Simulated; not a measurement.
# Collinear magnetic orders of hypothetical CoNi3N, part 2 of 2

Aim: find out whether hypothetical CoNi3N carries moments, and which collinear order costs least.

Plane-wave spin-polarised DFT; first run at PBE; each input names its own settings.

So far, largest site moment (μB): step 4 (run 1 (ferro ++++)) 1.99.

### Step 5. Run 2 (antiferro q=(0,0,1/2) +−+−+−−+)

Level of this step: PBE; plane-wave spin-polarised DFT, collinear, default PAW files, self-consistent single point.

Wavevectors q are in fractions of the reciprocal vectors of the first cell as typed.

Now an order with opposed moments, at the same cutoff and smearing.

This order needs a doubled cell of 10 atoms.

input.yaml

```yaml
crystal:
  lattice:
    - [3.74242052, 0.0, 0.0]
    - [0.0, 3.74242052, 0.0]
    - [0.0, 0.0, 7.48484104]
  atoms:
    - { symbol: Ni, position: [0.0, 0.5, 0.25], spin: 1.0 }
    - { symbol: Ni, position: [0.0, 0.5, 0.75], spin: -1.0 }
    - { symbol: Ni, position: [0.5, 0.5, 0.0], spin: 1.0 }
    - { symbol: Ni, position: [0.5, 0.5, 0.5], spin: -1.0 }
    - { symbol: Ni, position: [0.5, 0.0, 0.25], spin: 1.0 }
    - { symbol: Ni, position: [0.5, 0.0, 0.75], spin: -1.0 }
    - { symbol: Co, position: [0.0, 0.0, 0.0], spin: -2.0 }
    - { symbol: Co, position: [0.0, 0.0, 0.5], spin: 2.0 }
    - { symbol: "N", position: [0.5, 0.5, 0.25] }
    - { symbol: "N", position: [0.5, 0.5, 0.75] }
magnetization:
  spin_polarized: true
kpoints:
  mp_grid: { grid: [12, 12, 6] }
hamiltonian:
  xc: pbe
scf:
  occupations: { method: fermi_dirac, width: 0.05 }
  lower_state_search: "off"
checkpoint:
  write: ground.run
  compress: false
  write_wavefunctions: false
  write_every: 100000
```

Launch:

```bash
dft run input.yaml --threads 2 --pin off --max-ram 5120MiB --backend cpu --events-out ev --progress --plain --runs-dir out
```

Numbers of over 12 decimals in the logs are rounded to 6 here.

The log of the run:

```text
[...]
Crystal: 10 atoms, lattice volume = 104.831 Å³
Basis set: ecut = 420 eV, 2041 PW (Γ)
Bands: 98, of which v1, the nominal top of the filled ones, is band 76 counted from 1 (75 counted from 0)
Symmetry: 8 space group operations
[...]
k-points: 112 of 864 (time reversal used)
[...]
Starting moments: Σ|m| = 10 μB on 8 of 10 sites
Starting magnetic order: antiferromagnet; a translation exchanges its spin sublattices: spin-degenerate at every k-point
[...]
SCF iter   1: F=—  HF=-46059.446534 eV  |F-HF|=—  |Δ(HF+E_count)|=         —  Δρ=1.28e-1 (↑1.28e-1 ↓1.28e-1)  dr2=3.51e1  dr2_m=4.75e0  M=0.000 μB ∫|m|=4.942 μB  β_m=0.30  ethr=3.10e-3  ⟨swp⟩=4.3  Hψ=33210  notcnv=0  defer=580
[...]
SCF iter  28: F=-46056.904196 eV  HF=-46056.904196 eV  |F-HF|=1.90e-8  |Δ(HF+E_count)|=   1.16e-8  Δρ=2.75e-6 (↑2.75e-6 ↓2.75e-6)  dr2=1.95e-8  dr2_m=1.50e-9  M=0.000 μB ∫|m|=4.622 μB  ethr=6.58e-11  ⟨swp⟩=1.3  Hψ=21448  notcnv=0
SCF 1 converged in 28 iterations: F = -46056.904196 eV  dr2 = 1.95e-8
[...]
SCF converged after 28 iterations
Magnetization: 0.0000 μB (76.0000 up, 76.0000 down)
Absolute magnetization: 4.6540 μB (∫|ρ↑−ρ↓|, with the PAW one-centre terms)
[...]
Per-site moments (μB) at R_I (Å): [(-7.512285760159704e-6, 0.77187423225), (7.512285760139421e-6, 0.77187423225), (-0.183197, 0.771874), (0.183197, 0.77187423225), (-7.512285760087491e-6, 0.77187423225), (7.512285760067295e-6, 0.77187423225), (-1.978462, 1.091595), (1.978462, 1.091595), (-1.9032501435077979e-6, 0.77187423225), (1.9032501434546902e-6, 0.771874)]
Free energy (F): -46056.904196 eV
[...]
Internal energy: -46056.765254 eV  (E = F + TS)
E sigma→0 (E₀):  -46056.834725 eV
Entropy (-TS):   -0.138941 eV (-13.894 meV/atom)
Fermi energy:    16.573793 eV
[...]
```

Wall time 2.1 min (2 threads of Arm Neoverse V2, shared host); peak memory 1.4 GiB.

Site moment by atom:

```
atom  site moment (μB)
 Ni1              0.00
 Ni2              0.00
 Ni3             -0.18
 Ni4              0.18
 Ni5              0.00
 Ni6              0.00
 Co7             -1.98
 Co8              1.98
  N9              0.00
 N10              0.00
```

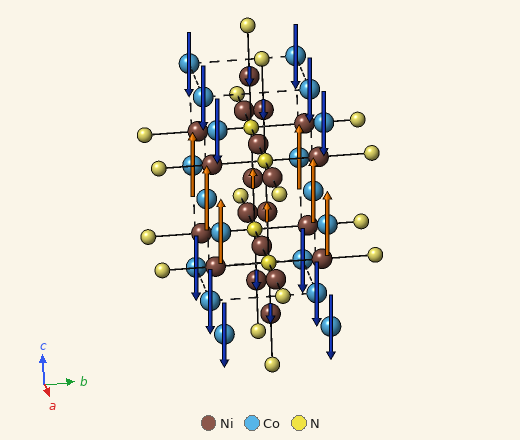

Site moment as arrows, the longest 1.98 μB. Up and down stand for the sign. Arrows give size and sign along the axis of quantisation, drawn up and down the page. Each arrow also spans its atom, so small moments look longer than they are. The two directions have two colours. 2×1×1 cells are drawn. Some periodic images of atoms are drawn too.

The run ends antiferromagnetic, with moments up to 1.98 μB; some typed moments turned over, 12.9 meV an atom above the first run in free energy.

### Step 6. Run 3 (antiferro q=(0,0,1/2) +−+−−++−)

The density is converged from the given moments; the state reached depends on that start.

The cell is doubled to 10 atoms to hold this order.

input.yaml, the sections that differ from step 5:

```yaml
crystal:
  lattice:
    - [3.74242052, 0.0, 0.0]
    - [0.0, 3.74242052, 0.0]
    - [0.0, 0.0, 7.48484104]
  atoms:
    - { symbol: Ni, position: [0.0, 0.5, 0.25], spin: 1.0 }
    - { symbol: Ni, position: [0.0, 0.5, 0.75], spin: -1.0 }
    - { symbol: Ni, position: [0.5, 0.5, 0.0], spin: 1.0 }
    - { symbol: Ni, position: [0.5, 0.5, 0.5], spin: -1.0 }
    - { symbol: Ni, position: [0.5, 0.0, 0.25], spin: -1.0 }
    - { symbol: Ni, position: [0.5, 0.0, 0.75], spin: 1.0 }
    - { symbol: Co, position: [0.0, 0.0, 0.0], spin: 2.0 }
    - { symbol: Co, position: [0.0, 0.0, 0.5], spin: -2.0 }
    - { symbol: "N", position: [0.5, 0.5, 0.25] }
    - { symbol: "N", position: [0.5, 0.5, 0.75] }
# magnetization, kpoints, hamiltonian, scf, checkpoint: as in step 5
```

The log of the run:

```text
[...]
Crystal: 10 atoms, lattice volume = 104.831 Å³
Basis set: ecut = 420 eV, 2041 PW (Γ)
Bands: 98, of which v1, the nominal top of the filled ones, is band 76 counted from 1 (75 counted from 0)
Symmetry: 8 space group operations
[...]
k-points: 112 of 864 (time reversal used)
[...]
Starting moments: Σ|m| = 10 μB on 8 of 10 sites
[...]
Free energy (F): -46056.904196 eV
[...]
Internal energy: -46056.765253 eV  (E = F + TS)
E sigma→0 (E₀):  -46056.834724 eV
Entropy (-TS):   -0.138942 eV (-13.894 meV/atom)
Fermi energy:    16.573781 eV
[...]
[key lines of the parts left out:]
SCF converged after 27 iterations
Magnetization: 0.0000 μB (76.0000 up, 76.0000 down)
```

Elapsed: 2.3 min, on 2 threads; peak memory 1.4 GiB.

Site moment by atom:

```
atom  site moment (μB)
 Ni1              0.00
 Ni2              0.00
 Ni3              0.18
 Ni4             -0.18
 Ni5              0.00
 Ni6              0.00
 Co7              1.98
 Co8             -1.98
  N9              0.00
 N10              0.00
```

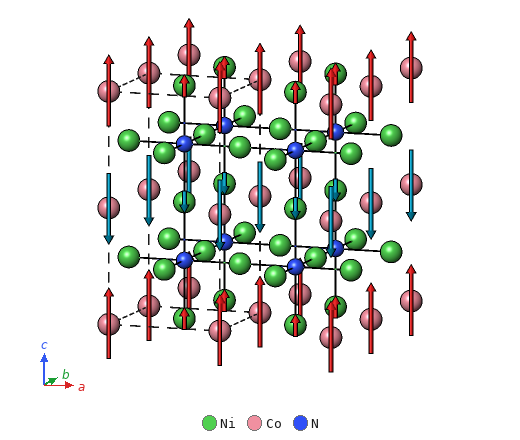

Site moment as arrows, the longest 1.98 μB. Up and down stand for the sign. Arrows give size and sign along the axis of quantisation, drawn up and down the page. Each arrow also spans its atom, so small moments look longer than they are. The two directions have two colours. 2×2×1 cells are drawn. Some periodic images of atoms are drawn too.

The run ends antiferromagnetic, with moments up to 1.98 μB; some typed moments fell under 0.15 μB, 12.9 meV an atom above the first run in free energy.

### Step 7. Start 4: antiferro q=(1/2,1/2,1/2) +−+−+−+−

A self-consistent run from these starting moments shows which magnetic state they lead to.

The cell is doubled to 10 atoms to hold this order.

This run holds the same structure in another cell (a 3.742 → 7.485 Å, b 3.742 → 5.293 Å, c 7.485 → 5.293 Å, α 90.0 → 60.0°, β 90.0 → 45.0°, γ 90.0 → 45.0°).

input.yaml, the sections that differ from step 6:

```yaml
crystal:
  lattice:
    - [7.48484104, 0.0, 0.0]
    - [3.74242052, 3.74242052, 0.0]
    - [3.74242052, 0.0, 3.74242052]
  atoms:
    - { symbol: Ni, position: [0.5, 0.5, 0.5], spin: 1.0 }
    - { symbol: Ni, position: [0.0, 0.5, 0.5], spin: -1.0 }
    - { symbol: Ni, position: [0.0, 0.5, 0.0], spin: 1.0 }
    - { symbol: Ni, position: [0.5, 0.5, 0.0], spin: -1.0 }
    - { symbol: Ni, position: [0.0, 0.0, 0.5], spin: 1.0 }
    - { symbol: Ni, position: [0.5, 0.0, 0.5], spin: -1.0 }
    - { symbol: Co, position: [0.0, 0.0, 0.0], spin: 2.0 }
    - { symbol: Co, position: [0.5, 0.0, 0.0], spin: -2.0 }
    - { symbol: "N", position: [0.75, 0.5, 0.5] }
    - { symbol: "N", position: [0.25, 0.5, 0.5] }
kpoints:
  mp_grid: { grid: [6, 12, 12] }
# magnetization, hamiltonian, scf, checkpoint: as in step 6
```

The log of the run:

```text
[...]
Crystal: 10 atoms, lattice volume = 104.831 Å³
Basis set: ecut = 420 eV, 2085 PW (Γ)
Bands: 98, of which v1, the nominal top of the filled ones, is band 76 counted from 1 (75 counted from 0)
Symmetry: 12 space group operations
[...]
k-points: 98 of 864
[...]
Starting moments: Σ|m| = 10 μB on 8 of 10 sites
[...]
Free energy (F): -46056.809902 eV
[...]
Internal energy: -46056.667036 eV  (E = F + TS)
E sigma→0 (E₀):  -46056.738469 eV
Entropy (-TS):   -0.142865 eV (-14.287 meV/atom)
Fermi energy:    16.560902 eV
[...]
[key lines of the parts left out:]
SCF converged after 21 iterations
Magnetization: 0.0000 μB (76.0000 up, 76.0000 down)
```

Elapsed: 47 s, on 2 threads; peak memory 1.3 GiB.

The run ends antiferromagnetic, with moments up to 1.95 μB; some typed moments fell under 0.15 μB, 22.3 meV an atom above the first run in free energy.

### Step 8. Energies of the orders

Lowest of the starts tried; no proof of the ground state; «order kept» is no where a typed moment turned over or fell under 0.15 μB. Ranking, by row:

```
                       typed order        final state  order kept  energy over the lowest (meV an atom)  energy (meV a magnetic atom)  largest moment (μB)  net moment (μB a cell)  atoms
                        ferro ++++      ferromagnetic         yes                                     0                             0                1.993                   2.959      5
    antiferro q=(0,0,1/2) +-+--++-  antiferromagnetic          no                                 12.88                          16.1                1.978                       0     10
    antiferro q=(0,0,1/2) +-+-+--+  antiferromagnetic          no                                 12.88                          16.1                1.978                       0     10
antiferro q=(1/2,1/2,1/2) +-+-+-+-  antiferromagnetic          no                                 22.31                         27.88                1.952                       0     10
```

### Step 9. Summary of results

```
lowest state found                : ferromagnetic (typed ferro ++++)
largest site moment in that state : 1.99 μB
net moment a cell in that state   : 2.96 μB
next state                        : antiferromagnetic, 16.1 meV a magnetic atom higher
```

What this shows: Of the runs that finished, the ferromagnetic state from the start «ferro ++++» lies lowest, with moments up to 1.99 μB, 16 meV a magnetic atom below the next, an antiferromagnetic state. 3 of 4 starts lost or turned typed moments, so their energies belong to the state reached, not the one typed. Over both relaxations the volume changed by +8.4 %. The shortest Co–Co distance went from 3.64 to 3.74 Å.

Caveats: Only free energies at a smearing of 0.05 eV are compared; with states at the Fermi level the differences shift at zero width. Only the starts of this study were tried, which is no proof of the ground state: further patterns and wavevectors are not in the ranking. The program's own search for lower states was off in the run that this rests on. The compound is invented; its stability against other structures was not tested.

[Logs and program files are shortened in this print: banners, set-up blocks, solver, clock and traceback lines can be left out without a mark of their own.]

[Logs are printed without paths, hosts, clocks, repeated set-up lines and the standing remarks that a program may print on its own settings, such as how far it seeks lower states.]

[Hosts, paths, dates, database ids (printed as entryN), source tags and the programs' standing remarks are cut or masked in the printed files.]

[Where a cell is said to come from a database of computed structures, the database is the Materials Project.]
